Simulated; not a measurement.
# Formation energy and levels of the vacancy V_Mg in MgSc2S4 (Fd-3m), part 2 of 2

Wanted: the transition levels of a vacancy in MgSc2S4 (Fd-3m), from a cell of 56 host atoms with 1 Mg taken out.

Place-levels on PBEsol runs: charge-transition levels and formation energies with image-charge correction and potential alignment at the atomic sites.

So far. Step 3 (place-levels, PBEsol): Under PBEsol the gap is 1.46 eV, (+1/0) 0.00 (with band filling), (0/−1) 0.09, (−1/−2) 0.21 eV.

### 4. Effect of the sampling

The relaxations' own energies give the levels at their sampling, for comparison.

levels.relax_mesh.yaml

```yaml
host:
  run: host.relax.run
  levels_from: { run: edges.relax.run }
states: [qm2.relax.run, qm1_M1.relax.run, q0.relax.run, q0_M2.relax.run, qp1_M1.relax.run, qp1_M3.relax.run]
chemical_potentials:
  Mg:
    energy: -1912.053531
    dataset: "<sha256 of the dataset>"
```

Launch:

```console
> dft place-levels levels.relax_mesh.yaml -- --threads 4 --pin off --max-ram 14131MiB
```

Numbers of over 12 decimals in the logs are rounded to 6 here.

What it wrote:

```text
(+1/0) 0.002 eV beneath the valence edge (-0.064 eV without the band-filling correction), in the valence band
(0/-1) 0.104 eV above the valence edge, 1.359 eV under the conduction edge
(-1/-2) 0.205 eV above the valence edge, 1.259 eV under the conduction edge
formation energy of charge +1: +5.290 eV with the Fermi level at the valence edge
formation energy of charge 0: +5.288 eV with the Fermi level at the valence edge
formation energy of charge -1: +5.392 eV with the Fermi level at the valence edge
formation energy of charge -2: +5.597 eV with the Fermi level at the valence edge
  edges by pbesol of host.levels_from (edges.relax.run), its mesh sampled to repeats of 37.41 Å (the valence edge +0.132 eV and the conduction edge -0.382 eV from those of the host's own run), gap 1.464 eV; the host is sampled to repeats of 14.96 Å
[... the lines on each state left out ...]
```

Elapsed: 0.19 s, on 4 threads of Arm Neoverse V2, shared host.

Levels between neighbouring charges, in eV above the valence top:

|  | gap (eV) | (+1/0) | (0/−1) | (−1/−2) |
| --- | --- | --- | --- | --- |
| one point at (¼, ¼, ¼) | 1.46 | 0.00 | 0.10 | 0.20 |
| a 2×2×2 shifted mesh | 1.46 | 0.00 | 0.09 | 0.21 |

Going from one point at (¼, ¼, ¼) to a 2×2×2 shifted mesh moves the levels that carry no band-filling term by up to 0.01 eV and formation energies against the elements by up to 0.01 eV; band-filling terms, which differ between samplings, are in these energies.

### 5. Placing the levels, LDA

LDA on the same structure is run to see how far the result rests on the functional, though not on the errors that semilocal functionals share; the sampling changes too, to one point at (¼, ¼, ¼), so differences hold both changes.

qm2.lda/input.yaml

```yaml
crystal:
  checkpoint: "../qm2.relax.run"
  host: checkpoint
total_charge: -2
basis:
  ecutwfc: 420
  xc_grid: 2
hamiltonian:
  xc: lda
kpoints:
  mp_grid: { grid: [1, 1, 1], shift: [0.25, 0.25, 0.25] }
scf:
  occupations: { method: fermi_dirac, width: 0.01 }
  max_iter: 80
output:
  forces: true
  eigenvalues: true
  charged_corrections:
    epsilon: 6.61
    static_epsilon: 15.67
    defect_position: [0.25, 0.75, 0.75]
  eigenstates: { localisation: true }
  populations: true
checkpoint:
  write: "../qm2.lda.run"
  compress: false
  write_wavefunctions: false
  write_every: 100000
```

Elapsed: 25 s, on 4 threads; peak memory 1.8 GiB.

levels.lda.yaml

```yaml
host:
  run: host.lda.run
  levels_from: { run: edges.lda.run }
states: [qm2.lda.run, qm1_M1.lda.run, q0.lda.run, q0_M2.lda.run, qp1_M1.lda.run, qp1_M3.lda.run]
geometry_from:
  qm2.lda.run: qm2.relax.run
  qm1_M1.lda.run: qm1_M1.relax.run
  q0.lda.run: q0.relax.run
  q0_M2.lda.run: q0_M2.relax.run
  qp1_M1.lda.run: qp1_M1.relax.run
  qp1_M3.lda.run: qp1_M3.relax.run
  host.lda.run: host.relax.run
chemical_potentials:
  Mg:
    energy: -1901.605549
    dataset: "<sha256 of the dataset>"
```

Launch:

```console
> dft place-levels levels.lda.yaml -- --threads 4 --pin off --max-ram 14131MiB
```

What it wrote:

```text
[...]
(0/-1) 0.082 eV above the valence edge, 1.282 eV under the conduction edge
(-1/-2) 0.201 eV above the valence edge, 1.163 eV under the conduction edge
formation energy of charge +1: +5.481 eV with the Fermi level at the valence edge
formation energy of charge 0: +5.481 eV with the Fermi level at the valence edge
formation energy of charge -1: +5.563 eV with the Fermi level at the valence edge
formation energy of charge -2: +5.764 eV with the Fermi level at the valence edge
  edges by lda of host.levels_from (edges.lda.run), its mesh sampled to repeats of 37.41 Å (the valence edge +0.135 eV and the conduction edge -0.388 eV from those of the host's own run), gap 1.364 eV; the host is sampled to repeats of 14.96 Å
[... the lines on each state left out ...]
```

The job ended after 0.35 s (4 threads).

Under LDA the gap is 1.36 eV, (+1/0) 0.00 (with band filling), (0/−1) 0.08, (−1/−2) 0.20 eV.

### 6. A changed set-up

In this try the input is made faulty on purpose, to show what that does.

Another version of the file is tried.

levels.try0.yaml is levels.point.yaml with these lines changed:

```diff
+defect_position:
+  qm2.point.run: [0.5, 0.0, 0.0]
+  qm1_M1.point.run: [0.75, 0.25, 0.25]
+  qp1_M1.point.run: [0.75, 0.25, 0.25]
+  qp1_M3.point.run: [0.75, 0.25, 0.25]
```

Launch:

```console
> dft place-levels levels.try0.yaml -- --threads 4 --pin off --max-ram 14131MiB
```

What it wrote:

```text
Error: states: the alignment at the far atoms does not stand for every charged run (states[0] (qm2.point.run): no potential alignment: what the cell's atoms and the host's sites leave over but for strayed atoms and the sites that these left (strays included: [...]
```

It took 0.58 s on 4 threads of Arm Neoverse V2, shared host.

The change: the charge placed away from the defect.

No levels were formed: the file was rejected.

### 7. Side by side

Levels between neighbouring charges, in eV above each run's own valence top:

|  | gap (eV) | (+1/0) | (0/−1) | (−1/−2) | CPU time a state at this stage (restarts are quicker than cold starts) |
| --- | --- | --- | --- | --- | --- |
| PBEsol, 2×2×2 shifted mesh | 1.46 | 0.00 | 0.09 | 0.21 | 11 min |
| LDA on PBEsol structures, (¼, ¼, ¼) | 1.36 | 0.00 | 0.08 | 0.20 | 3.8 min |

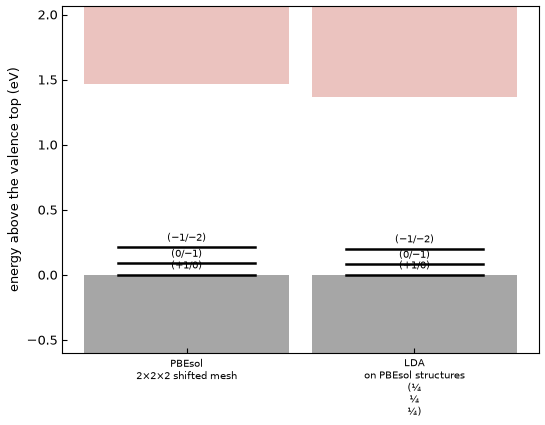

Levels between stable charges at each rung, each against its own band edges (shaded).

### 8. Outcome

```yaml
gap_of_the_host: 1.46 eV (PBEsol)
level_plus_1_over_0: 0.00 eV above the valence top (-0.04 eV above the valence top without the band-filling term)
level_0_minus_1: 0.09 eV above the valence top
level_minus_1_minus_2: 0.21 eV above the valence top
lowest_of_the_charges_placed_just_above_the_valence_top_0p02_ev: 0
lowest_of_the_charges_placed_just_below_the_conduction_bottom_0p02_ev: −2
lowest_formation_energy_at_mid_gap_of_the_charges_run_elemental_references: 4.13 eV
```

In words: Of the charges placed (−2, −1, 0 and +1), the lowest changes at 0.09 eV (0/−1) and 0.21 eV (−1/−2) above the valence top, in a gap of 1.46 eV. (0/−1) and (−1/−2) lie nearer to a band edge than the share of the finite-size correction in them (0.38 and 0.48 eV), and that correction holds for a localised charge alone. (0/−1) lies 0.09 eV from a band edge, less than the doubt on such levels. Charges below −2 were not placed, so these runs say nothing of levels that involve them. States placed: +1 at 1 μB and 3 μB; 0 at 2 μB and 0 μB; −1 at 1 μB; −2 at 0 μB. Other spin states or structures, where not listed, weren't placed. The program finds carriers beyond a band edge of the host and adds a band-filling term at charge +1 (-0.04 eV); steps to such a charge show no bound level, and a defect level inside a band would be read the same way. Going from one point at (¼, ¼, ¼) to a 2×2×2 shifted mesh moves the levels that carry no band-filling term by up to 0.01 eV and formation energies against the elements by up to 0.01 eV; band-filling terms, which differ between samplings, are in these energies. Limits: PBEsol makes the gap too small and tends to spread out bound carriers; force components of up to 0.11 eV/Å remain in a run at the final settings.

[Logs are printed without paths, hosts, clocks, repeated set-up lines and the standing remarks that a program may print on its own settings, such as how far it seeks lower states.]

[Hosts, paths, dates, database ids (printed as entryN), source tags and the programs' standing remarks are cut or masked in the printed files.]

[Where a table of states has a column of steps, it counts the stored structures, which are thinned; the runs took as many ionic steps or more.]

[A defect's name tells the site on which it was built; relaxed atoms can leave that site.]

[For some hosts the program warned that the k-mesh of the response run may be too coarse for force constants and the static dielectric constant; such warnings are not shown here.]
